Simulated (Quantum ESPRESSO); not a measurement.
# Monolayer T-HfS2, strain -3 %: surface electronic structure, part 4 of 4

Aim: the bands that angle-resolved photoemission would see on monolayer T-HfS2, strain -3 %, and the vacuum level. Spin–orbit coupling is left out of the bands unless a step names it.

Quantum ESPRESSO 7.5; DFT, PBEsol, plane waves, ultrasoft GBRV pseudopotentials, scalar-relativistic.

So far, gap on the k-mesh (eV): step 2 (the crystal that the slab is cut from) 1.15.

### Step 6. Bands by layer

The bands are solved at chosen points on the fixed potential, and their plane-wave coefficients give each state's share by layer.

File bands.in:

```
&control
  calculation = 'bands'
  prefix = 'pes'
  outdir = './tmp'
  pseudo_dir = './pp'
  verbosity = 'high'
/
&system
  ibrav = 0
  nat = 3
  ntyp = 2
  ecutwfc = 40.0
  ecutrho = 200.0
  occupations = 'smearing'
  nbnd = 20
  smearing = 'fd'
  degauss = 0.00147
/
&electrons
  conv_thr = 1.8e-08
  mixing_beta = 0.3
  electron_maxstep = 120
  mixing_mode = 'local-TF'
  diago_full_acc = .true.
/
ATOMIC_SPECIES
S 32.0600 s_pbesol_v1.4.uspp.F.UPF
Hf 178.4900 hf_pbesol_v1.uspp.F.UPF
CELL_PARAMETERS angstrom
 3.530474010 0.000000000 0.000000000
 -1.765237000 3.057478750 0.000000000
 0.000000000 0.000000000 17.858803920
ATOMIC_POSITIONS crystal
S 0.333333330 0.666666670 0.582314310
Hf 0.000000000 0.000000000 0.500000000
S 0.666666670 0.333333330 0.417685690
K_POINTS crystal
48
 0.33333333 0.33333333 0.00000000 1
 0.31666667 0.31666667 0.00000000 1
 0.30000000 0.30000000 0.00000000 1
 0.28333333 0.28333333 0.00000000 1
 0.26666667 0.26666667 0.00000000 1
 0.25000000 0.25000000 0.00000000 1
 ! [... 40 more points ...]
 0.36666667 0.26666667 0.00000000 1
 0.35000000 0.30000000 0.00000000 1
```

On the command line:

```bash
> OMP_NUM_THREADS=1 mpirun -n 4 pw.x -nk 4 -in bands.in > bands.out
```

The program printed:

```text
[banner, memory and clock lines left out]
Program PWSCF v.7.5 starts

          URL

     Atomic positions and unit cell read from directory:
     ./tmp/pes.save/

     Message from routine setup:
     using ibrav=0 with symmetry is DISCOURAGED, use correct ibrav instead

     G-vector sticks info

     bravais-lattice index     =            0
     lattice parameter (alat)  =       6.6716  a.u.
     unit-cell volume          =    1300.9046 (a.u.)^3
     number of atoms/cell      =            3
     number of atomic types    =            2
     number of electrons       =        24.00
     number of Kohn-Sham states=           20
     kinetic-energy cutoff     =      40.0000  Ry
     charge density cutoff     =     200.0000  Ry
     Exchange-correlation= SLA  PW   PSX  PSC
                           (   1   4  10   8   0   0   0)

     celldm(1)=   6.671629  celldm(2)=   0.000000  celldm(3)=   0.000000
     celldm(4)=   0.000000  celldm(5)=   0.000000  celldm(6)=   0.000000

     crystal axes: (cart. coord. in units of alat)
               a(1) = (   1.000000   0.000000   0.000000 )
               a(2) = (  -0.500000   0.866025   0.000000 )
               a(3) = (   0.000000   0.000000   5.058472 )

     reciprocal axes: (cart. coord. in units 2 pi/alat)
               b(1) = (  1.000000  0.577351 -0.000000 )
               b(2) = (  0.000000  1.154701  0.000000 )
               b(3) = (  0.000000 -0.000000  0.197688 )

     PseudoPot. # 1 for S  read from file:
     ./pp/s_pbesol_v1.4.uspp.F.UPF
     Pseudo is Ultrasoft + core correction, Zval =  6.0
     Generated by new atomic code, or converted to UPF format
     Using radial grid of  907 points,  6 beta functions with:
                l(1) =   0
                l(2) =   0
                l(3) =   1
                l(4) =   1
                l(5) =   2
                l(6) =   2
     Q(r) pseudized with  8 coefficients,  rinner =    1.300   1.300   1.300
                                                       1.300   1.300

     PseudoPot. # 2 for Hf read from file:
     ./pp/hf_pbesol_v1.uspp.F.UPF
     Pseudo is Ultrasoft + core correction, Zval = 12.0
     Generated by new atomic code, or converted to UPF format
     Using radial grid of  921 points,  8 beta functions with:
                l(1) =   0
                l(2) =   0
                l(3) =   0
                l(4) =   1
                l(5) =   1
                l(6) =   2
                l(7) =   2
                l(8) =   3
     Q(r) pseudized with  6 coefficients,  rinner =    1.200   1.200   1.200
                                                       1.200   1.200   1.200
                                                       1.200

     atomic species   valence    mass     pseudopotential
     S                 6.00    32.06000     S ( 1.00)
     Hf               12.00   178.49000     Hf( 1.00)

     12 Sym. Ops., with inversion, found

                                    s                        frac. trans.

      isym =  1     identity

 cryst.   s( 1) = (     1          0          0      )
                  (     0          1          0      )
                  (     0          0          1      )

 cart.    s( 1) = (  1.0000000  0.0000000  0.0000000 )
                  (  0.0000000  1.0000000  0.0000000 )
                  (  0.0000000  0.0000000  1.0000000 )

      isym =  2     180 deg rotation - cart. axis [1,0,0]

 cryst.   s( 2) = (     1          0          0      )
                  (    -1         -1          0      )
                  (     0          0         -1      )

 cart.    s( 2) = (  1.0000000 -0.0000000  0.0000000 )
                  (  0.0000000 -1.0000000  0.0000000 )
                  (  0.0000000  0.0000000 -1.0000000 )

      isym =  3     120 deg rotation - cryst. axis [0,0,1]

 cryst.   s( 3) = (     0          1          0      )
                  (    -1         -1          0      )
                  (     0          0          1      )

 cart.    s( 3) = ( -0.5000000 -0.8660258  0.0000000 )
[...]
isym =  4     120 deg rotation - cryst. axis [0,0,-1]

 cryst.   s( 4) = (    -1         -1          0      )
[...]
cart.    s( 4) = ( -0.5000000  0.8660258  0.0000000 )
[...]
isym =  5     180 deg rotation - cryst. axis [0,1,0]

 cryst.   s( 5) = (    -1         -1          0      )
[...]
cart.    s( 5) = ( -0.5000000 -0.8660258  0.0000000 )
[...]
isym =  6     180 deg rotation - cryst. axis [1,1,0]

 cryst.   s( 6) = (     0          1          0      )
[...]
cart.    s( 6) = ( -0.5000000  0.8660258  0.0000000 )
[...]
isym =  7     inversion

 cryst.   s( 7) = (    -1          0          0      )
[...]
cart.    s( 7) = ( -1.0000000 -0.0000000  0.0000000 )
[...]
isym =  8     inv. 180 deg rotation - cart. axis [1,0,0]

 cryst.   s( 8) = (    -1          0          0      )
[...]
cart.    s( 8) = ( -1.0000000  0.0000000  0.0000000 )
[...]
isym =  9     inv. 120 deg rotation - cryst. axis [0,0,1]

 cryst.   s( 9) = (     0         -1          0      )
[...]
cart.    s( 9) = (  0.5000000  0.8660258  0.0000000 )
[...]
3        S      tau(   3) = (  0.6666667  0.3333333  0.4176857  )

     number of k points=    48  Fermi-Dirac smearing, width (Ry)=  0.0015
                       cart. coord. in units 2pi/alat
        k(    1) = (   0.3333333   0.5773505   0.0000000), wk =   0.0416667
        k(    2) = (   0.3166667   0.5484830   0.0000000), wk =   0.0416667
        k(    3) = (   0.3000000   0.5196155   0.0000000), wk =   0.0416667
        k(    4) = (   0.2833333   0.4907480   0.0000000), wk =   0.0416667
        k(    5) = (   0.2666667   0.4618804   0.0000000), wk =   0.0416667
        k(    6) = (   0.2500000   0.4330129   0.0000000), wk =   0.0416667
        k(    7) = (   0.2333333   0.4041454   0.0000000), wk =   0.0416667
        k(    8) = (   0.2166667   0.3752779   0.0000000), wk =   0.0416667
        k(    9) = (   0.2000000   0.3464103   0.0000000), wk =   0.0416667
        k(   10) = (   0.1833333   0.3175428   0.0000000), wk =   0.0416667
[...]
cryst. coord.
[...]
k(   44) = (   0.4166667   0.1666667   0.0000000), wk =   0.0416667
        k(   45) = (   0.4000000   0.2000000   0.0000000), wk =   0.0416667
        k(   46) = (   0.3833333   0.2333333   0.0000000), wk =   0.0416667
        k(   47) = (   0.3666667   0.2666667   0.0000000), wk =   0.0416667
        k(   48) = (   0.3500000   0.3000000   0.0000000), wk =   0.0416667

     Dense  grid:    61975 G-vectors     FFT dimensions: (  32,  32, 160)

     Smooth grid:    44529 G-vectors     FFT dimensions: (  27,  27, 135)

     Dynamical RAM for                 wfc:       1.70 MB

     Dynamical RAM for     wfc (w. buffer):       1.70 MB

     Dynamical RAM for           str. fact:       1.89 MB

     Dynamical RAM for           local pot:       0.00 MB

     Dynamical RAM for          nlocal pot:       5.26 MB

     Dynamical RAM for                qrad:       5.45 MB

     Dynamical RAM for          rho,v,vnew:       6.59 MB

     Dynamical RAM for           G-vectors:       3.89 MB

     Dynamical RAM for          h,s,v(r/c):       0.07 MB

     Dynamical RAM for          <psi|beta>:       0.02 MB

     Dynamical RAM for                 psi:       3.39 MB

     Dynamical RAM for                hpsi:       3.39 MB

     Dynamical RAM for                spsi:       3.39 MB

     Dynamical RAM for      wfcinit/wfcrot:       3.40 MB

     Dynamical RAM for           addusdens:      90.54 MB

     Check: negative core charge=   -0.000015

     The potential is recalculated from file :
     ./tmp/pes.save/charge-density

     negative rho (up, down):  1.122E-01 0.000E+00
     Starting wfcs are   21 randomized atomic wfcs

     Band Structure Calculation
     Davidson diagonalization with overlap

     Computing kpt #:     1  of    12 on this pool

     Computing kpt #:     2  of    12 on this pool

     Computing kpt #:     3  of    12 on this pool

     Computing kpt #:     4  of    12 on this pool

     Computing kpt #:     5  of    12 on this pool

     Computing kpt #:     6  of    12 on this pool

     Computing kpt #:     7  of    12 on this pool

     Computing kpt #:     8  of    12 on this pool

     Computing kpt #:     9  of    12 on this pool

     Computing kpt #:    10  of    12 on this pool

     Computing kpt #:    11  of    12 on this pool

     Computing kpt #:    12  of    12 on this pool

     ethr =  7.50E-11,  avg # of iterations = 61.7

     End of band structure calculation

          k = 0.3333 0.5774 0.0000 (  5535 PWs)   bands (ev):

   -63.2966 -32.0739 -32.0739 -31.9646 -13.0766 -13.0766  -5.5348  -5.2896
    -5.2896  -3.6637  -3.6637  -3.5620   1.3433   2.0212   2.0212   4.4987
     4.4987   6.3595   7.5023   7.8216

          k = 0.3167 0.5485 0.0000 (  5541 PWs)   bands (ev):

   -63.2966 -32.0866 -32.0599 -31.9649 -13.1064 -13.0550  -5.6310  -5.2916
    -5.1621  -3.7367  -3.6629  -3.4917   1.3044   1.8912   2.1980   4.2761
     4.7379   6.3572   7.3261   7.6680

          k = 0.3000 0.5196 0.0000 (  5557 PWs)   bands (ev):

   -63.2967 -32.0966 -32.0455 -31.9656 -13.1346 -13.0536  -5.7491  -5.2854
    -4.9640  -3.8249  -3.6898  -3.3794   1.2339   1.7613   2.4142   4.0753
     4.9921   6.3484   7.0564   7.4024

          k = 0.2833 0.4907 0.0000 (  5551 PWs)   bands (ev):

   -63.2970 -32.1031 -32.0311 -31.9669 -13.1606 -13.0752  -5.8239  -5.2756
    -4.7620  -3.8906  -3.7463  -3.2540   1.1629   1.6342   2.6147   3.9189
     5.2356   6.3297   6.7842   7.0952

          k = 0.2667 0.4619 0.0000 (  5557 PWs)   bands (ev):

   -63.2973 -32.1060 -32.0168 -31.9687 -13.1837 -13.1214  -5.8466  -5.2669
    -4.5704  -3.9227  -3.8298  -3.1191   1.0953   1.5115   2.7664   3.8187
     5.4201   6.2894   6.5485   6.8068

          k = 0.2500 0.4330 0.0000 (  5555 PWs)   bands (ev):

[...]
5.4590   6.1830   6.4087   6.5922

          k = 0.2333 0.4041 0.0000 (  5553 PWs)   bands (ev):

[...]
5.3087   5.9600   6.3502   6.4906

          k = 0.2167 0.3753 0.0000 (  5557 PWs)   bands (ev):

[...]
5.0476   5.6740   6.2297   6.4400

          k = 0.2000 0.3464 0.0000 (  5539 PWs)   bands (ev):

[...]
4.7473   5.3791   6.0056   6.3345

          k = 0.1833 0.3175 0.0000 (  5547 PWs)   bands (ev):

[...]
4.4411   5.0950   5.7333   6.1421

[...]
k = 0.4167 0.4330 0.0000 (  5560 PWs)   bands (ev):

[...]
5.0443   5.7554   6.3381   7.4420

          k = 0.4000 0.4619 0.0000 (  5554 PWs)   bands (ev):

[...]
5.0760   6.1274   6.3604   7.4695

          k = 0.3833 0.4907 0.0000 (  5558 PWs)   bands (ev):

[...]
-4.6417  -3.8706  -3.7591  -3.2754   0.8627   2.2057   2.3677   4.0494
     5.0304   6.3625   6.5138   7.5724

          k = 0.3667 0.5196 0.0000 (  5544 PWs)   bands (ev):

   -63.2967 -32.1004 -32.0428 -31.9654 -13.1633 -13.0158  -5.8347  -5.2495
    -4.9146  -3.7978  -3.7231  -3.3781   1.0967   2.0528   2.2652   4.1385
     4.9044   6.3590   6.9028   7.7147

          k = 0.3500 0.5485 0.0000 (  5543 PWs)   bands (ev):

   -63.2966 -32.0875 -32.0591 -31.9649 -13.1142 -13.0461  -5.6513  -5.2762
    -5.1572  -3.7178  -3.6867  -3.4874   1.2781   1.9682   2.1477   4.2933
     4.7176   6.3586   7.2736   7.8245

     XML data file, pseudopotentials, collected wavefunctions

                                        0.00s GPU  (     838 calls)
```

It took 48 s on 4 MPI ranks of Arm Neoverse N1, shared host; 3.2 min of CPU time.

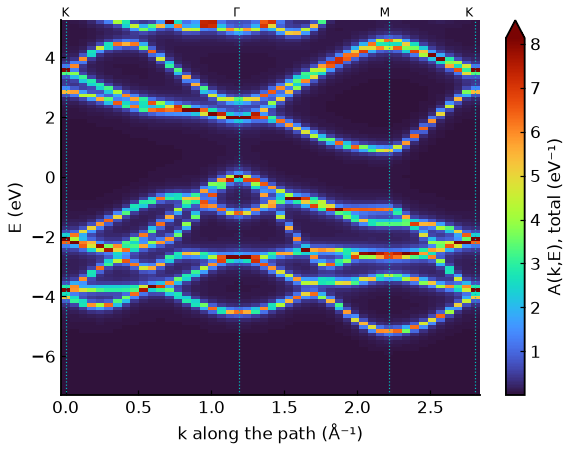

A(k,E), total over k along the path and E. Zero: valence-band maximum.

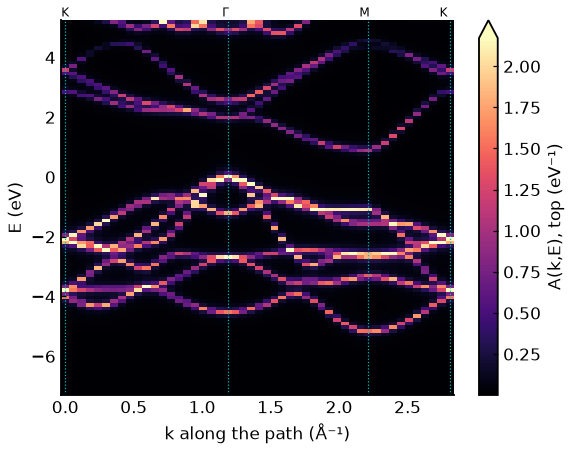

A(k,E), top over k along the path and E. Zero: valence-band maximum.

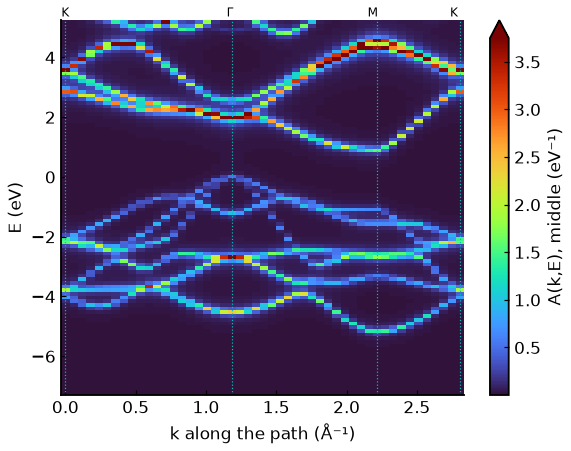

A(k,E), middle over k along the path and E. Zero: valence-band maximum.

Peaks of A(k,E) at the labelled points: for each region the eleven nearest the zero at most, each over 6 % of that point's highest, and the highest may be left out; weight and spread sum the levels within three half widths or 0.3 eV, so near peaks share levels. Peaks of the spectral function, the first 40 of 63 rows:

```
point  weight on  E (eV)  A (1/eV)  weight near the peak  rms spread of levels (eV)
    K      total   -4.01     6.831                     3                      0.116
    K      total   -3.77      12.6                     3                      0.116
    K      total   -2.13     13.97                     3                      0.048
    K      total   -2.05     9.018                     3                      0.048
    K      total    2.87     6.429                     1                          0
    K      total    3.55     12.77                     2                          0
    K        top   -4.01      2.02                 0.833                      0.117
    K        top   -3.77     3.382                 0.833                      0.117
    K        top   -2.13     3.981                 0.929                       0.05
    K        top   -2.05     3.073                 0.929                       0.05
    K        top    2.87     0.564                 0.087                          0
    K        top    3.55      1.88                 0.295                          0
    K     middle   -4.01     0.982                 0.513                      0.109
    K     middle   -3.77     2.337                 0.513                      0.109
    K     middle   -2.13     3.473                 0.595                       0.03
    K     middle    2.87     3.544                 0.552                          0
    K     middle    3.55     6.568                 1.028                          0
    Γ      total   -4.51     6.225                     1                          0
    Γ      total   -2.69     12.72                     2                          0
    Γ      total   -1.21     6.402                     1                          0
    Γ      total    0.01     12.62                     2                          0
    Γ      total    1.97     12.46                     2                          0
    Γ      total    2.55     6.382                     1                          0
    Γ      total    4.91     6.419                     1                          0
    Γ        top   -4.51     1.555                  0.25                          0
    Γ        top   -2.69     2.483                  0.39                          0
    Γ        top   -1.21     1.827                 0.286                          0
    Γ        top    0.01     4.586                 0.728                          0
    Γ        top    1.97     1.066                 0.169                          0
    Γ        top    2.55     1.479                 0.234                          0
    Γ        top    4.91     1.479                  0.23                          0
    Γ     middle   -4.51     2.349                 0.378                          0
    Γ     middle   -2.69     4.156                 0.654                          0
    Γ     middle   -1.21     0.956                 0.149                          0
    Γ     middle    0.01     0.577                  0.09                          0
    Γ     middle    1.97     6.484                 1.044                          0
    Γ     middle    2.55     1.475                 0.227                          0
    M      total   -5.15     6.326                     1                          0
    M      total   -3.33     6.434                     1                          0
    M      total   -2.65     8.092                     2                      0.043
```

States with weight above 0.08 nearest the zero at K of the zone, within the window kept, -5.2 to 5.3 eV (levels that the program groups as degenerate share a row):

```
E (eV)  weight, total  weight, top  weight, middle
 -4.01           1.00         0.30            0.14
 -3.77           2.00         0.54            0.37
 -2.14           2.00         0.55            0.54
 -2.04           1.00         0.38            0.06
  2.87           1.00         0.09            0.55
  3.55           2.00         0.29            1.03
```

States with weight above 0.08 nearest the zero at Γ of the zone, within the window kept, -5.2 to 5.3 eV (levels that the program groups as degenerate share a row):

```
E (eV)  weight, total  weight, top  weight, middle
 -4.52           1.00         0.25            0.38
 -2.69           2.00         0.39            0.65
 -1.21           1.00         0.29            0.15
  0.00           2.00         0.73            0.09
  1.97           2.00         0.17            1.04
  2.55           1.00         0.23            0.23
  4.90           1.00         0.23            0.03
```

States with weight above 0.08 nearest the zero at M of the zone, within the window kept, -5.2 to 5.3 eV (levels that the program groups as degenerate share a row):

```
E (eV)  weight, total  weight, top  weight, middle
 -5.16           1.00         0.26            0.23
 -3.34           1.00         0.33            0.13
 -2.67           1.00         0.27            0.28
 -2.58           1.00         0.26            0.16
 -1.53           1.00         0.30            0.20
 -1.08           1.00         0.34            0.10
  0.91           1.00         0.20            0.31
  4.36           1.00         0.02            0.81
  4.55           1.00         0.04            0.70
```

### Step 7. Summary of results

```
ionisation potential          : 6.18 eV
electron affinity (Kohn–Sham) : 5.27 eV
```

**Reading.** The valence top of monolayer T-HfS2, strain -3 % lies 6.18 eV below the vacuum and the lowest empty level 5.27 eV. The gap on the path is indirect, from Γ to M. The structure comes from a computed Materials Project entry, not from a measurement. The strain counts from the parent's lattice, not from this functional's own. Spin–orbit coupling is left out, which matters for the heavy atoms here. The affinity uses the Kohn–Sham gap, which is too small, so the true affinity is lower and the true ionisation potential usually higher.

[Logs are printed without paths, hosts, clocks, repeated set-up lines and the standing remarks that a program may print on its own settings, such as how far it seeks lower states.]

[Hosts, paths, dates, database ids (printed as entryN), source tags and the programs' standing remarks are cut or masked in the printed files.]

[Maps of the electrostatic potential energy from the unnamed code leave out the sawtooth potential of an applied field or a dipole correction, so their vacuum need not be flat; work functions include it.]
